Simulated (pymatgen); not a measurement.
# VCu₃Se₄ seen with X-rays and with neutrons

VCu₃Se₄, cubic, space group P4̄3m (No. 215), with a = 5.564 Å. Both patterns were computed from this one structure by kinematic theory, for X-rays of 1 Å and neutrons of 2.52 Å (nuclear scattering alone). The axis Q = 4π sin θ/λ doesn’t depend on the wavelength, so lines of the same planes stand at the same place.

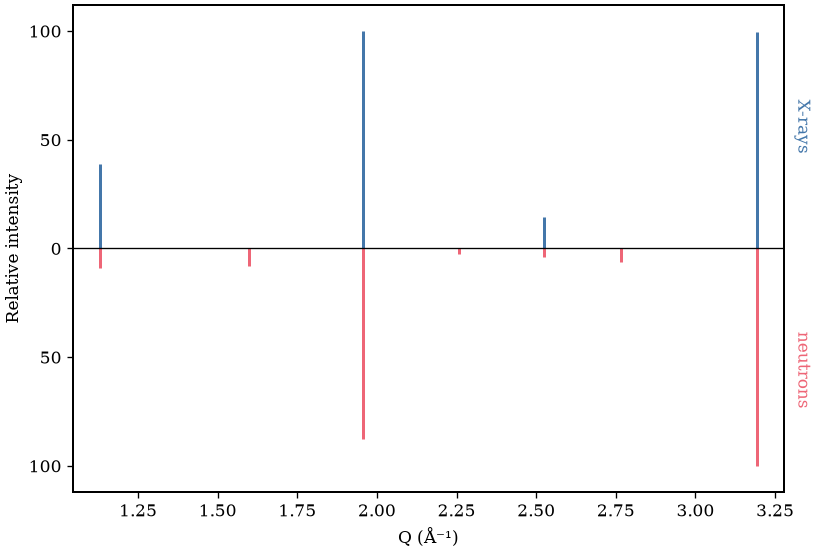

In the range that both cover, (111) (d = 3.212 Å) is the strongest line with X-rays and (220) (d = 1.967 Å) with neutrons. (100) goes from 39 % with X-rays to 9 % with neutrons. X-rays scatter from electrons, so Se with 34 of them outweighs V with 23, and the atoms' scattering falls off towards high Q. Neutrons scatter from nuclei, without such a fall-off, and with scattering lengths that have nothing to do with the number of electrons: 8.0 fm for Se, 7.7 fm for Cu and −0.4 fm for V. The negative sign of V means a phase opposite to that of the other nuclei. The X-ray pattern was computed with a B factor of 0.3 Å², the neutron pattern with B factors of 1.3 to 1.5 Å². Both patterns are scaled to their strongest line in the range shown; lines under about 2 % are missing.

Wall times of the underlying runs (pymatgen, VCu3Se4), all on 1 thread of Arm Neoverse V2, shared host:

| run | wall time |
| --- | --- |
| X-ray powder pattern | 1.4 s |
| neutron powder pattern | 1.3 s |
